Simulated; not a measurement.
**Formation energy and levels of the vacancy V_Li in LiF (Fm-3m)**

Aim: at which Fermi levels does V_Li in LiF (Fm-3m) change its charge? The model is a cell of 54 host atoms with 1 Li taken out.

Program: an electronic-structure code. Level of theory: place-levels on HSE06 runs: charge-transition levels and formation energies with image-charge correction and potential alignment at the atomic sites; PAW set soft_1. Results are calculated unless marked as measured.

In doubt: the hybrid run may have settled on a false gap or state (in some of the runs), so the values of those runs are not to be relied on.

### Step 1. The starting structure

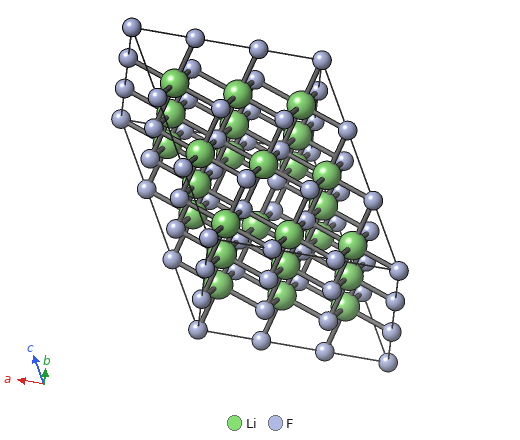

The cell as given, from a free direction (lithium green, fluorine light blue). Bonds to atoms that aren't drawn are left out. Some periodic images of atoms are drawn too.

The cell holds 53 atoms: 26 Li and 27 F. Cell: a = 8.499 Å, b = 8.499 Å, c = 8.499 Å, α = 60.0°, β = 60.0°, γ = 60.0°. It derives from LiF (space group Fm-3m). Nearest the centre at fractional (0.667, 0.667, 0.333): F28 at 2.00 Å, F32 at 2.00 Å, F44 at 2.00 Å, F34 at 2.00 Å, F46 at 2.00 Å, F50 at 2.00 Å, Li13 at 2.83 Å, Li9 at 2.83 Å.

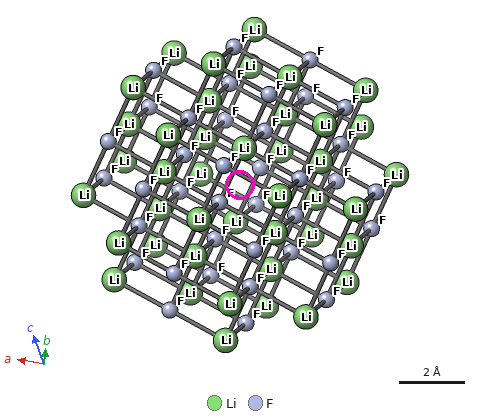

The atoms within 5 Å of the centre. A ring marks the centre wherever it is empty.

Structure file:

```xyz
53
Lattice="0.0000 6.0099 6.0099 6.0099 0.0000 6.0099 6.0099 6.0099 0.0000" Properties=species:S:1:pos:R:3 pbc="T T T"
Li    0.0000    0.0000    0.0000
F     2.0033    2.0033    2.0033
Li    2.0033    2.0033    0.0000
F     4.0066    4.0066    2.0033
Li    4.0066    4.0066    0.0000
F     6.0099    6.0099    2.0033
Li    2.0033    0.0000    2.0033
F     4.0066    2.0033    4.0066
Li    4.0066    2.0033    2.0033
F     6.0099    4.0066    4.0066
Li    6.0099    4.0066    2.0033
F     8.0132    6.0099    4.0066
Li    4.0066    0.0000    4.0066
F     6.0099    2.0033    6.0099
Li    6.0099    2.0033    4.0066
F     8.0132    4.0066    6.0099
Li    8.0132    4.0066    4.0066
F    10.0165    6.0099    6.0099
Li    0.0000    2.0033    2.0033
F     2.0033    4.0066    4.0066
Li    2.0033    4.0066    2.0033
F     4.0066    6.0099    4.0066
Li    4.0066    6.0099    2.0033
F     6.0099    8.0132    4.0066
Li    2.0033    2.0033    4.0066
F     4.0066    4.0066    6.0099
Li    4.0066    4.0066    4.0066
F     6.0099    6.0099    6.0099
Li    6.0099    6.0099    4.0066
F     8.0132    8.0132    6.0099
Li    4.0066    2.0033    6.0099
F     6.0099    4.0066    8.0132
Li    6.0099    4.0066    6.0099
F     8.0132    6.0099    8.0132
Li    8.0132    6.0099    6.0099
F    10.0165    8.0132    8.0132
Li    0.0000    4.0066    4.0066
F     2.0033    6.0099    6.0099
Li    2.0033    6.0099    4.0066
F     4.0066    8.0132    6.0099
Li    4.0066    8.0132    4.0066
F     6.0099   10.0165    6.0099
Li    2.0033    4.0066    6.0099
F     4.0066    6.0099    8.0132
Li    4.0066    6.0099    6.0099
F     6.0099    8.0132    8.0132
Li    6.0099    8.0132    6.0099
F     8.0132   10.0165    8.0132
Li    4.0066    4.0066    8.0132
F     6.0099    6.0099   10.0165
F     8.0132    8.0132   10.0165
Li    8.0132    8.0132    8.0132
F    10.0165   10.0165   10.0165
```

Known beforehand: the electronic dielectric constant, 2.09, and the static one, 9.46, from a response run on this crystal (DFPT, PBEsol) at that run's own cell.

The cell's shortest repeat is 8.5 Å.

### Step 2. Charge states

Levels follow from differences of total energies between charge states, each relaxed by itself.

Random displacements of about 0.05 Å break the site symmetry at the start, so that the relaxation can reach a distorted minimum if there is one. Forces are taken at one point at (¼, ¼, ¼). The cell holds 1 electron more than the neutral one, with a uniform background that keeps it neutral on the whole.

One state's input; the others differ in charge, spin, start and seed, and in occupations where the table says so.

qm1.relax/input.yaml

```yaml
crystal:
  lattice:
    - [0.0, 2.00329385, 2.00329385]
    - [2.00329385, 0.0, 2.00329385]
    - [2.00329385, 2.00329385, 0.0]
  atoms:
    - { symbol: Li, position: [0.0, 0.0, 0.0] }
    - { symbol: F, position: [0.5, 0.5, 0.5] }
  supercell: [3, 3, 3]
  defects: [{ vacancy: 50 }]
total_charge: -1
basis:
  ecutwfc: 420
  xc_grid: 2
hamiltonian:
  xc: pbesol
  pseudopotentials: { kind: paw, paw: { folder: soft_1 }, xc_functional: pbe }
kpoints:
  mp_grid: { grid: [1, 1, 1], shift: [0.25, 0.25, 0.25] }
scf:
  occupations: { method: fixed }
  max_iter: 60
output:
  forces: true
  charged_corrections:
    epsilon: 2.09
    static_epsilon: 9.46
    defect_position: [0.666667, 0.666667, 0.333333]
relax:
  f_tol: 0.02
  max_steps: 60
  random_displacement: { amplitude: 0.05, seed: 2249 }
checkpoint:
  write: "../qm1.relax.run"
  compress: false
  write_wavefunctions: true
  write_every: 100000
```

The run is started by

```bash
> dft run input.yaml --threads 8 --pin off --max-ram 18841MiB --backend cpu --events-out ev --progress --plain --runs-dir out
```

Exact exchange opens the gap and lessens the self-interaction that spreads bound carriers; this run is a single point that starts from the saved hybrid relaxation.

The run of this state that the levels use, under HSE06:

qm1.hybq/input.yaml

```yaml
crystal:
  checkpoint: "../qm1.hrelax.run"
  host: checkpoint
total_charge: -1
basis:
  ecutwfc: 420
  xc_grid: 2
hamiltonian:
  xc: hse06
  pseudopotentials: { kind: paw, paw: { folder: soft_1 } }
kpoints:
  mp_grid: { grid: [1, 1, 1], shift: [0.25, 0.25, 0.25] }
scf:
  occupations: { method: fermi_dirac, width: 0.01 }
  max_iter: 60
output:
  forces: true
  charged_corrections:
    epsilon: 2.09
    static_epsilon: 9.46
    defect_position: [0.666667, 0.666667, 0.333333]
  eigenvalues: true
checkpoint:
  read: "../qm1.hrelax.run"
  write: "../qm1.hybq.run"
  compress: false
  write_wavefunctions: false
  write_every: 100000
```

Relaxations under PBEsol at one point at (¼, ¼, ¼); times on 8 threads of Arm Neoverse V1, shared host:

```csv
charge,moment (μB),occupations,outcome,steps,largest displacement against the far atoms (Å),time
−1,0,fixed,converged,4,0.11,8.3 s
0,1,fixed,not converged,-,-,16 s
0,1,fermi-dirac,converged,6,0.10,44 s
+1,0,fixed,not converged,-,-,7.5 s
+1,0,fermi-dirac,converged,5,0.11,15 s
+1,2,fixed,converged,5,0.11,39 s
```

Relaxations under HSE06 at the zone centre alone; times on 8 threads of Arm Neoverse V1, shared host:

```csv
charge,moment (μB),occupations,outcome,steps,largest displacement against the far atoms (Å),time
−1,0,fixed,converged,2,0.11,23 s
0,1,fermi-dirac,converged,4,0.10,6.8 min
+1,0,fermi-dirac,converged,3,0.13,1.9 min
+1,2,fixed,converged,15,0.51,18 min
```

Single points under HSE06 at one point at (¼, ¼, ¼); times on 8 threads of Arm Neoverse V1, shared host:

```csv
charge,moment (μB),occupations,outcome,time
−1,0,fermi-dirac,converged,32 s
0,1,fermi-dirac,converged,14 min
+1,0,fermi-dirac,converged,5.9 min
+1,2,fermi-dirac,converged,95 s
```

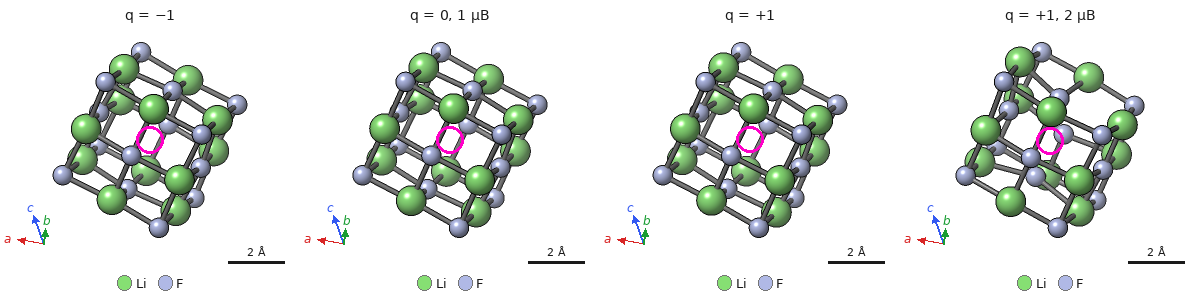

The structures near the centre after relaxation with HSE06, by charge. A ring marks the centre wherever it is empty.

Distances (Å) from the ideal centre to the nearest atoms after relaxation with HSE06:

```csv
charge,moment (μB),1.,2.,3.,4.,5.,6.
−1,0,F 2.11,F 2.11,F 2.11,F 2.12,F 2.12,F 2.12
0,1,F 2.09,F 2.10,F 2.10,F 2.10,F 2.11,F 2.11
+1,0,F 2.09,F 2.10,F 2.10,F 2.11,F 2.12,F 2.14
+1,2,F 1.67,F 1.67,F 1.85,F 1.85,F 2.19,F 2.19
```

### Step 3. Placing the levels, HSE06, the zone centre alone

Exact exchange opens the gap and lessens the self-interaction that spreads bound carriers; this run is a single point that starts from the saved hybrid relaxation.

qm1.hyb/input.yaml, as its differences from qm1.hybq/input.yaml of step 2:

```diff
@@ -11,3 +11,3 @@
 kpoints:
-  mp_grid: { grid: [1, 1, 1], shift: [0.25, 0.25, 0.25] }
+  mp_grid: { grid: [1, 1, 1] }
 scf:
@@ -22,5 +22,7 @@
   eigenvalues: true
+  eigenstates: { localisation: true }
+  populations: true
 checkpoint:
   read: "../qm1.hrelax.run"
-  write: "../qm1.hybq.run"
+  write: "../qm1.hyb.run"
   compress: false
```

Elapsed: 13 s, on 8 threads of Arm Neoverse V1, shared host; peak memory 0.98 GiB; 87 s of CPU time.

levels.hyb.yaml

```yaml
host:
  run: host.hyb.run
states: [qm1.hyb.run, q0_M1.hyb.run, qp1.hyb.run, qp1_M2.hyb.run]
geometry_from:
  qm1.hyb.run: qm1.hrelax.run
  q0_M1.hyb.run: q0_M1.hrelax.run
  qp1.hyb.run: qp1.hrelax.run
  qp1_M2.hyb.run: qp1_M2.hrelax.run
chemical_potentials:
  Li:
    energy: -204.741203
    dataset: <sha256 of the dataset>
```

The run is started by

```bash
> dft place-levels levels.hyb.yaml -- --threads 8 --pin off --max-ram 18841MiB
```

Numbers of over 12 decimals in the logs are rounded to 6 here.

Log:

```text
(+1/0) 0.932 eV above the valence edge, 10.626 eV under the conduction edge; not on the lower envelope
(0/-1) 0.648 eV above the valence edge, 10.911 eV under the conduction edge; not on the lower envelope
(+1/-1) 0.790 eV above the valence edge, 10.769 eV under the conduction edge: charges between them are lowest nowhere
formation energy of charge +1: +7.089 eV with the Fermi level at the valence edge
formation energy of charge 0: +8.022 eV with the Fermi level at the valence edge
formation energy of charge -1: +8.670 eV with the Fermi level at the valence edge
  edges by hse06, gap 11.559 eV; the host is sampled to repeats of 8.50 Å
[... the lines on each state left out ...]
```

Wall time 0.24 s (8 threads).

Under HSE06 the gap is 11.56 eV, (+1/0) 0.93, (0/−1) 0.65 eV; the steps are inverted, so the lowest state changes at (+1/−1) 0.79 eV.

### Step 4. A changed set-up

The levels are placed again with one choice changed, to see how much they rest on it.

levels.hyb.try.yaml is levels.hyb.yaml with these lines changed:

```diff
+epsilon: 2.09
+static_epsilon: 2.09
```

The run is started by

```bash
> dft place-levels levels.hyb.try.yaml -- --threads 8 --pin off --max-ram 18841MiB
```

Log:

```text
(+1/0) 0.245 eV above the valence edge, 11.313 eV under the conduction edge
(0/-1) 1.335 eV above the valence edge, 10.223 eV under the conduction edge
formation energy of charge +1: +7.777 eV with the Fermi level at the valence edge
formation energy of charge 0: +8.022 eV with the Fermi level at the valence edge
formation energy of charge -1: +9.357 eV with the Fermi level at the valence edge
  edges by hse06, gap 11.559 eV; the host is sampled to repeats of 8.50 Å
[... the lines on each state left out ...]
```

It took 0.23 s on 8 threads of Arm Neoverse V1, shared host.

The change: the electronic dielectric constant for relaxed ions.

Levels in eV above the valence top; the changed ones are not the defect's:

```csv
,gap (eV),(+1/0),(0/−1)
changed,11.56,0.25,1.34
as set up,11.56,0.93,0.65
```

The largest shift is 0.69 eV.

### Step 5. Levels against the band edges, HSE06, one point at (¼, ¼, ¼)

A charged cell interacts with its images and the background, and its potential has another zero than the host's. place-levels removes the first by a point-charge model, screened by the static dielectric constant since the ions have relaxed around the charge, and the second by comparing potentials at atoms far from the defect.

The host is a run of the defect-free crystal in the same cutoffs, grids and k-points, so that basis and sampling errors cancel in part in the differences. The host is run in a cell of 2 atoms on a matching mesh. Its band edges are searched through the zone by a band path, so the gap is smaller than, or equal to, that on the mesh. Chemical potentials are energies per atom of Li (bcc), run with the same functional and cutoff.

levels.hybq.yaml

```yaml
host:
  run: host.hybq.run
states: [qm1.hybq.run, q0_M1.hybq.run, qp1.hybq.run, qp1_M2.hybq.run]
geometry_from:
  qm1.hybq.run: qm1.hrelax.run
  q0_M1.hybq.run: q0_M1.hrelax.run
  qp1.hybq.run: qp1.hrelax.run
  qp1_M2.hybq.run: qp1_M2.hrelax.run
chemical_potentials:
  Li:
    energy: -204.741203
    dataset: <sha256 of the dataset>
```

The run is started by

```bash
> dft place-levels levels.hybq.yaml -- --threads 8 --pin off --max-ram 18841MiB
```

Log:

```text
[... repeated set-up lines and file paths are left out, and long positions are rounded to six places ...]
[...]
formation energy of charge +1: +7.126 eV with the Fermi level at the valence edge
formation energy of charge 0: +8.051 eV with the Fermi level at the valence edge
formation energy of charge -1: +8.679 eV with the Fermi level at the valence edge
  edges by hse06, gap 11.551 eV; the host is sampled to repeats of 8.50 Å
  the defect's cells are sampled to repeats of 8.50 Å, like sampling
  charge +1: -27222.5264 eV with its correction of +0.077 eV, at epsilon 9.46, aligned at sites: -0.2129 eV, mean over 21 atomic sites at or beyond 4.25 Å from the defect at [0.6667, 0.6667, 0.3333], with -0.000000 for the charge's moments and without [...]
  charge 0: +0.000 eV for its dipole among its images, +0.000 omitted
  charge -1: -27222.2117 eV with its correction of +0.438 eV, at epsilon 9.46, aligned at sites: -0.1481 eV, mean over 21 atomic sites at or beyond 4.25 Å from the defect at [0.6667, 0.6667, 0.3333], with +0.000000 for the charge's moments and without [...]
  charge +1: states[2] (qp1.hybq.run) stands 0.941 eV higher, with a moment of 0.00 μB against 2.00
  of the host: (host) hybrid's levels can ripple along a path where its exchange mesh is coarse, and an extremum then takes the crest, of which none of its warnings tells: converge the edges in the exchange mesh (kpoints.mp_grid)
  of states[3] (qp1_M2.hybq.run): how wide its charge is, is not read beside other atoms or cores, and a band state would take no correction. [...]
  of states[1] (q0_M1.hybq.run): its alignment with the host at atomic sites is doubtful: the cell is too small to show whether the defect's potential has decayed: take a larger one; frontier_gap_under_zero_transfer_term_shift; gap_may_close_across_zone; [...]
  of states[0] (qm1.hybq.run): how wide its charge is, is not read beside other atoms or cores, and a band state would take no correction. [...]
  of states[2] (qp1.hybq.run): how wide its charge is, is not read beside other atoms or cores, and a band state would take no correction. [...]
```

It took 0.22 s on 8 threads.

Under HSE06 the gap is 11.55 eV, (+1/0) 0.92, (0/−1) 0.63 eV; the steps are inverted, so the lowest state changes at (+1/−1) 0.78 eV.

Levels between the charges placed, in eV above the valence top:

```csv
,gap (eV),(+1/0),(0/−1)
HSE06,11.55,0.92,0.63
```

Corrections by state:

```csv
charge,moment (μB),image terms and alignment (eV),band filling (eV),ε used,"over the lowest of its charge, as the program ranks them, band filling apart (eV)"
+1,2.0,0.077,-,9.46,0.000
0,1.0,0.000,-,-,0.000
−1,0.0,0.438,-,9.46,0.000
+1,0.0,-0.134,-,9.46,0.941
```

From the program's caveats on the states, each cut to its opening words:

- charge +1 (2 μB), −1, +1: how wide its charge is, is not read beside other atoms or cores, and a band state would take no correction
- charge +1 (2 μB), 0 (1 μB), −1, +1: its alignment with the host at atomic sites is doubtful: the cell is too small to show whether the defect's potential has decayed: take a larger one
- charge +1 (2 μB), 0 (1 μB), +1: flagged: stability check not made
- charge 0 (1 μB), +1: flagged: frontier gap under zero transfer term shift
- charge 0 (1 μB), +1: flagged: gap may close across zone

Chemical potentials of the elements' reference phases, run alike. Formation energies (elemental references), with the Fermi level at the valence top and at the conduction bottom (gap 11.55 eV):

```csv
charge,at valence top (eV),at conduction bottom (eV),correction included (eV)
+1,7.13,18.68,0.08
0,8.05,8.05,0.00
−1,8.68,-2.87,0.44
```

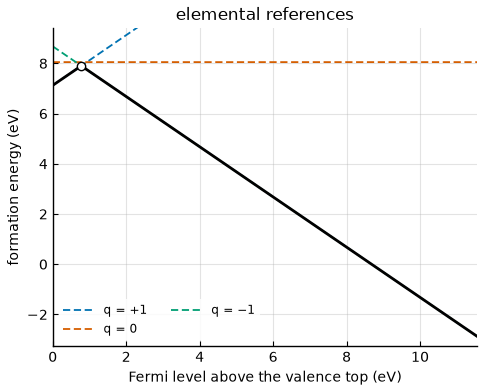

Formation energy against Fermi level; the thick line follows the lowest charge state and circles mark the transition levels.

The charge transition levels (eV, zero at the valence-band top of the host):

```csv
,conduction bottom,valence top
V_Li,11.55,0.00
```

```csv
,level,energy (eV)
V_Li,(+1/−1),0.78
```

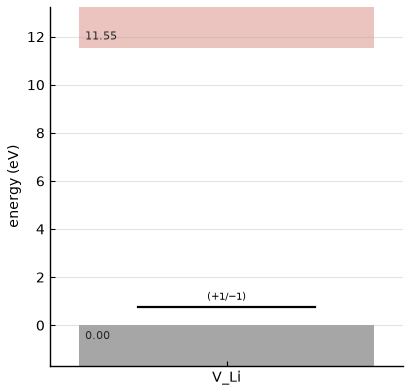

Charge transition levels. Shaded: valence and conduction bands.

### Step 6. What a wrong or other choice does

In this try the input is made faulty on purpose, to show what that does.

Another version of the file is tried.

levels.hybq.try.yaml is levels.hybq.yaml with these lines changed:

```diff
+defect_position:
+  qm1.hybq.run: [0.9667, 0.9667, 0.6333]
+  qp1.hybq.run: [0.9667, 0.9667, 0.6333]
+  qp1_M2.hybq.run: [0.9667, 0.9667, 0.6333]
```

The run is started by

```bash
> dft place-levels levels.hybq.try.yaml -- --threads 8 --pin off --max-ram 18841MiB
```

Log:

```text
Error: states: the alignment at the far atoms does not stand for every charged run (states[0] (qm1.hybq.run): no potential alignment: what the cell's atoms and the host's sites leave over but for strayed atoms and the sites that these left (strays included: [...]
```

Wall time 0.2 s (8 threads of Arm Neoverse V1, shared host).

The change: the charge placed away from the defect.

No levels were formed: the file was rejected.

### Step 7. Cost and result

Levels between neighbouring charges, in eV above each run's own valence top:

```csv
,gap (eV),(+1/0),(0/−1),CPU time a state at this stage (restarts are quicker than cold starts)
"HSE06, zone centre alone",11.56,0.93,0.65,13 min
"HSE06, (¼, ¼, ¼)",11.55,0.92,0.63,41 min
```

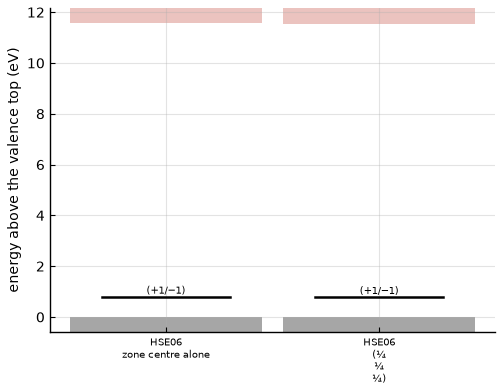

Levels between stable charges at each rung, each against its own band edges (shaded).

### Step 8. Outcome

```
gap of the host                                                             : 11.55 eV (HSE06)
level (plus 1/0)                                                            : 0.92 eV above the valence top, not a change between lowest states
level (0/minus 1)                                                           : 0.63 eV above the valence top, not a change between lowest states
level (plus 1/minus 1)                                                      : 0.78 eV above the valence top
lowest of the charges placed, just above the valence top (0.02 eV)          : +1
lowest of the charges placed, just below the conduction bottom (0.02 eV)    : −1
lowest formation energy at mid-gap of the charges run, elemental references : 2.90 eV
```

What this shows: Of the charges placed (−1, 0 and +1), the lowest changes at 0.78 eV (+1/−1) above the valence top, in a gap of 11.55 eV. (+1/−1) passes over charge 0, which lies 0.15 eV above the two there; a lower structure or spin state of it, if missed, would change that. Charges above +1 and below −1 were not placed, so these runs say nothing of levels that involve them. States placed: +1 at 2 μB and 0 μB; 0 at 1 μB; −1 at 0 μB. Other spin states or structures, where not listed, weren't placed. The program doubts the alignment of potentials for at least one state, a sign that the cell is small. Limits: one k-point off the zone centre stands for the whole zone; the images are only 8.5 Å apart; where a gas molecule sets a chemical potential or the host's formation energy, its binding is uncorrected.

[Logs are printed without paths, hosts, clocks, repeated set-up lines and the standing remarks that a program may print on its own settings, such as how far it seeks lower states.]

[Hosts, paths, dates, database ids (printed as entryN), source tags and the programs' standing remarks are cut or masked in the printed files.]

[Where a table of states has a column of steps, it counts the stored structures, which are thinned; the runs took as many ionic steps or more.]

[A defect's name tells the site on which it was built; relaxed atoms can leave that site.]

[For some hosts the program warned that the k-mesh of the response run may be too coarse for force constants and the static dielectric constant; such warnings are not shown here.]
